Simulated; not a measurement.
# How HfO₂ refracts light

HfO₂ in the monoclinic space group P2₁/c, with a = 5.118 Å, b = 5.186 Å, c = 5.284 Å and β = 99.4°. The run used PBEsol, from independent transitions between the bands, on a mesh of 4 × 4 × 4 k-points with the bands interpolated in between, with Gaussian lines of 0.17 eV full width. The curves follow from the dielectric function for the field along y.

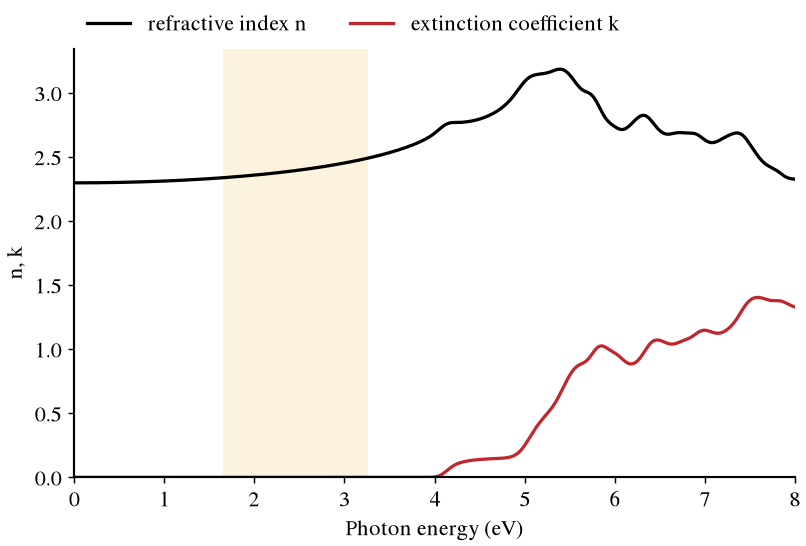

Far below the gap n is 2.30, and at 3 eV it has grown to 2.45. The smallest vertical gap is 4.12 eV. n is largest at 5.4 eV, with 3.19. k, which sets how fast the wave dies away, is largest at 7.6 eV (1.40). Visible light is shaded. All of it lies below the calculated gap, so a perfect crystal would be colourless at this level.

Excitons, which would raise the index near the gap, are left out. Local fields are left out too. PBEsol as a rule gives too small a gap, and with it too large a refractive index. Spin–orbit coupling, sizeable for Hf, isn't included.

Measured cost: 2.2 min on 4 threads of Arm Neoverse V1, shared host (SCF, optical response and bands, PBEsol, HfO2, 12 atoms, k-mesh 4×4×4, cutoff 420 eV, dense mesh 4×4×4).
